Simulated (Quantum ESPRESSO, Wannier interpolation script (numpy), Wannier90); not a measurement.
# VAu4: Hall response at cheaper and tighter settings, part 3 of 3

Aim: repeat the whole chain for VAu4 with tighter settings, and see what each step buys.

Quantum ESPRESSO and Wannier90; PBE, plane waves, spinors with spin–orbit coupling; Wannier interpolation.

So far. Step 10 (The state with spin–orbit coupling, Quantum ESPRESSO): Against the run before, the free energy moves by -6.1 meV an atom.

**12. Interpolation on dense meshes**

Level of this step: Wannier interpolation of PBE plane-wave DFT on spinors with spin-orbit coupling, PseudoDojo norm-conserving fully relativistic potentials; rigid bands, intrinsic parts; majority spin along the axis (Wannier interpolation script (numpy)).

The same sums are made on Wannier90's model.

berry.in

```
seed = w
model = wannier90
reduce_mesh = true
fermi_energy = 19.49463
temperature = 300
threads = 4
electrons = 49
moments = 0.000 0.000 1.921  0.000 0.000 -0.010  0.000 0.000 -0.010  0.000 0.000 -0.010  0.000 0.000 -0.010
meshes = 15 15 15  30 30 30  40 40 40
outer_window = 9.69 58.9
frozen_window = 9.69 23.49
l_leaves_out = 2 5 8 11 14  # p shells of the metals
broadening = 0.05
plane = -0.5 -0.0 -0.5  1 0 0  0 0 1
plane_points = 61
node_window = 0.2
node_mesh = 10
```

Launch:

```
$ python berry.py berry.in
```

The log of the run:

```text
Wannier interpolation of Berry-phase quantities

 bands 182, functions 90, k-points 125 (5 5 5), neighbours 12
 states in the outer window: 174 to 181; frozen: 58 to 63
 subspace: Omega_I = 70.1781 A^2 [...]; least singular value of the projections 1.75e-01; [...]; share on the trial orbitals 0.9958
 total spread 121.9072 A^2
   n      centre (A)                     spread (A^2)
   1    0.0000    0.0000    0.0000     2.0233
   2    0.0000    0.0000    0.0000     2.1139
   3    0.0000    0.0000    0.0000     2.1335
   4    0.0000    0.0000    0.0000     2.2482
   5    0.0000    0.0000    0.0000     2.1062
   6    0.0000    0.0000    0.0000     2.2309
[...]
sums are averaged over 8 operations of the point group (0 with time reversal)
 Fermi level of the model for 49 electrons at 300 K: 19.5017 eV (+7 meV from the typed one)
 model ready after 37 s

 anomalous Hall conductivity at the Fermi level (S/cm)
   mesh            T = 0: yz          zx          xy    |  T: yz          zx          xy       seconds   points summed
   15   15   15          0.0         0.0     -1167.7  |         0.0         0.0     -1187.8      20.4      3375
   30   30   30          0.0         0.0     -1215.4  |         0.0         0.0     -1154.8      26.1      4500
   40   40   40          0.0         0.0     -1141.3  |         0.0         0.0     -1206.4      53.3      9750
 mesh 15 15 15: spin Hall z:xy x:yz y:zx     469.4     564.0     721.7; orbital    1212.7     862.0    1072.1; Nernst   0.000   0.000   1.922
 mesh 30 30 30: spin Hall z:xy x:yz y:zx     458.6     642.3     748.6; orbital    1223.0     858.9    1072.2; Nernst   0.000   0.000   1.541
 mesh 40 40 40: spin Hall z:xy x:yz y:zx     471.2     657.7     715.0; orbital    1223.3     859.7    1070.1; Nernst   0.000   0.000   1.047
 largest part removed by the averaging on the shifted mesh 15 15 15 (noise of model and mesh): ahc 28, shc 66, ohc 90

 at the Fermi level, T = 300 K: states below 49.000, density of states 4.056 /eV a cell
 anomalous Nernst conductivity yz zx xy (A/(m K)):     0.000     0.000     1.047
 plasma energies xx yy zz (eV):    2.945    2.945    3.179
 spin moment of the model (muB):    0.000    0.000    1.994
 orbital moment about the atoms (muB):   0.0000   0.0000   0.0751
 spin Hall conductivity ((hbar/e) S/cm); rows current, columns field
   x         0.0        0.0      329.3
             0.0        0.0      657.7
          -107.0     -715.0        0.0
   y         0.0        0.0     -657.7
             0.0        0.0      329.3
           715.0     -107.0        0.0
   z       -56.1      471.2        0.0
          -471.2      -56.1        0.0
             0.0        0.0      -54.5
 orbital (atom-centred) Hall conductivity ((hbar/e) S/cm); rows current, columns field
   x         0.0        0.0      -12.4
             0.0        0.0      859.7
           -85.4    -1070.1        0.0
   y         0.0        0.0     -859.7
             0.0        0.0      -12.4
          1070.1      -85.4        0.0
   z      -157.0     1223.3        0.0
         -1223.3     -157.0        0.0
             0.0        0.0     -128.5
[...]
curvature map on 61 x 61 points: largest |Omega| x y z (A^2)      289.9      726.0      114.4

 touching points of neighbouring bands within 0.2 eV: 40 found (31 s; the search isn't exhaustive)
    k (fractional)              lower band  E-EF (eV)  Chern number
   0.3896  -0.3896   0.4550       49      -0.043 line or unresolved
  -0.3723   0.4888   0.0314       49       0.175       -1
   0.4516  -0.4516  -0.3906       49      -0.044 line or unresolved
   0.0652   0.0652   0.4348       49       0.188 line or unresolved
   0.1064  -0.1064  -0.4751       48       0.027 line or unresolved
  -0.3849   0.3849   0.4322       49      -0.045 line or unresolved
  -0.1906   0.0765  -0.0478       47      -0.145 line or unresolved
   0.4348   0.4348   0.0652       49       0.188 line or unresolved
   0.2250   0.2250   0.2750       50       0.172       +1
   0.2750   0.2750   0.2250       50       0.172       -1
  -0.3828   0.3828  -0.0756       48      -0.035 line or unresolved
  -0.0606  -0.0606  -0.4394       49       0.197 line or unresolved
   0.3580   0.4447  -0.3456       51       0.109 line or unresolved
  -0.2273   0.2273   0.2387       48      -0.092 line or unresolved
   0.0314  -0.1478   0.4888       49       0.175       +1
  -0.2750  -0.2750  -0.2250       50       0.172       +1
  -0.4348  -0.4348  -0.0652       49       0.188 line or unresolved
  -0.3826  -0.2546  -0.1085       50       0.148       -1
  -0.4410   0.2446   0.3354       48      -0.147 line or unresolved
  -0.0314   0.1478  -0.4888       49       0.175       -1
   0.0765  -0.1906   0.1619       47      -0.145 line or unresolved
  -0.1085  -0.2543  -0.2546       50       0.148       +1
  -0.0928   0.0928   0.4164       48      -0.028 line or unresolved
   0.4434  -0.2404   0.3551       50       0.099       +1
  -0.3463  -0.3463  -0.1537       50       0.159 line or unresolved
   0.2543   0.1085   0.3826       50       0.148       -1
   0.3826   0.2546   0.1085       50       0.148       +1
  -0.0347   0.0347   0.3371       48       0.009 line or unresolved
  -0.4447  -0.3580   0.4570       51       0.109 line or unresolved
  -0.4570  -0.3456   0.3580       51       0.109 line or unresolved
   0.3723  -0.4888  -0.0314       49       0.175       +1
   0.2459  -0.2459  -0.2458       48      -0.118 line or unresolved
  -0.3305   0.3305  -0.0139       48       0.035 line or unresolved
   0.1906  -0.0765   0.0478       47      -0.145 line or unresolved
   0.2613  -0.2613  -0.2604       48      -0.139 line or unresolved
  -0.2629   0.2629  -0.2628       48      -0.141 line or unresolved
  -0.1063  -0.2101  -0.4896       50       0.161       -1
   0.4896   0.1939   0.2101       50       0.161       -1
   0.3456   0.4570  -0.4447       51       0.109 line or unresolved
  -0.1939  -0.4896  -0.1063       50       0.161       +1

 done after 204 s
```

It took 3.4 min on 4 threads of Intel Xeon 6975P-C (Granite Rapids), shared host; peak memory 3.6 GiB; 8.8 min of CPU time.

The model follows the run's bands within 1.5 eV of the Fermi energy to 3.9 meV r.m.s. and 22 meV at worst, inside the 50 and 400 meV that were set as limits.

On the meshes from coarse to fine the Hall conductivity along the spin axis at 300 K reads -1188, -1155 and -1206 S/cm. The last step changes it by about 4 %.

On the meshes from coarse to fine the spin Hall component z:xy at 300 K reads 469, 459 and 471 (hbar/e) S/cm. The last step changes it by about 3 %, so at the Fermi energy the sum has settled for this model.

**13. The runs together**

| run | Hall conductivity along the spin axis (S/cm) | spin Hall conductivity ((hbar/e) S/cm) | miss along the path near the Fermi energy, r.m.s. (eV) |
| --- | --- | --- | --- |
| 857.2 eV, SCF 5×5×5, Wannier 3×3×3 | -1096 | 456 | 0.0271 |
| 966 eV, SCF 6×6×6, Wannier 4×4×4 | -1171 | 453 | 0.0058 |
| 1142.9 eV, SCF 8×8×8, Wannier 5×5×5 | -1206 | 471 | 0.0039 |

The runs together. Table of anomalous Hall conductivity by shift of the Fermi energy, zero at the neutral filling:

| shift of the Fermi energy (eV) | 857.2 eV, SCF 5×5×5, Wannier 3×3×3 (S/cm) | 966 eV, SCF 6×6×6, Wannier 4×4×4 (S/cm) | 1142.9 eV, SCF 8×8×8, Wannier 5×5×5 (S/cm) |
| --- | --- | --- | --- |
| -1.4 | 317 | 347 | 339 |
| -1.2 | 132 | 144 | 152 |
| -1.0 | 56.8 | 92.1 | 97 |
| -0.8 | 21.1 | 62.3 | 48.9 |
| -0.6 | -203 | -298 | -284 |
| -0.4 | -279 | -350 | -328 |
| -0.2 | -894 | -961 | -981 |
| 0.0 | -1096 | -1171 | -1206 |
| 0.2 | -1047 | -970 | -945 |
| 0.4 | -421 | -319 | -368 |
| 0.6 | -312 | -326 | -300 |
| 0.8 | -154 | -117 | -93.6 |
| 1.0 | 220 | 346 | 372 |
| 1.2 | -195 | -153 | -120 |
| 1.4 | 1131 | 956 | 1033 |

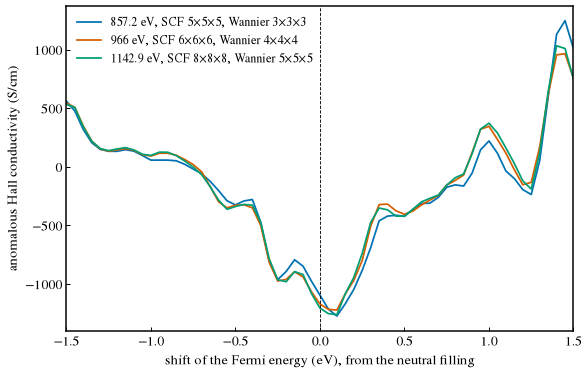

Anomalous Hall conductivity against shift of the Fermi energy.

**14. What came out**

| Item | Value |
| --- | --- |
| Hall conductivity along the spin axis, 857.2 eV, SCF 5×5×5, Wannier 3×3×3 | -1096 S/cm |
| Hall conductivity along the spin axis, 966 eV, SCF 6×6×6, Wannier 4×4×4 | -1171 S/cm |
| Hall conductivity along the spin axis, 1142.9 eV, SCF 8×8×8, Wannier 5×5×5 | -1206 S/cm |

What this shows: From the first to the last of the runs compared the Hall conductivity along the spin axis goes from -1096 to -1206 S/cm; the last two runs differ by about 35, less than the last mesh step of their own sums (52), so at the Fermi energy no effect of these settings is shown. The spin Hall value goes 456 → 453 → 471. The net moment goes 1.98 → 1.97 → 1.99 μB, and the miss along the path 27 → 5.8 → 3.9 meV. Only the intrinsic part is computed; wherever there are carriers, scattering adds side-jump and skew parts of either sign. The typed magnetic state was kept; it was not shown to be the lowest, and a real sample may order otherwise. The cell comes from a database of computed structures and need not be a phase that has been made.

[Logs and program files are shortened in this print: banners, set-up blocks, solver, clock and traceback lines can be left out without a mark of their own.]

[Logs are printed without paths, hosts, clocks, repeated set-up lines and the standing remarks that a program may print on its own settings, such as how far it seeks lower states.]

[Hosts, paths, dates, database ids (printed as entryN), source tags and the programs' standing remarks are cut or masked in the printed files.]

[Where a cell is said to come from a database of computed structures, the database is the Materials Project.]

[Lattice constants of own cells that a recipe calls measured were typed without a cited source.]

[This study's Quantum ESPRESSO runs used version 7.5.]
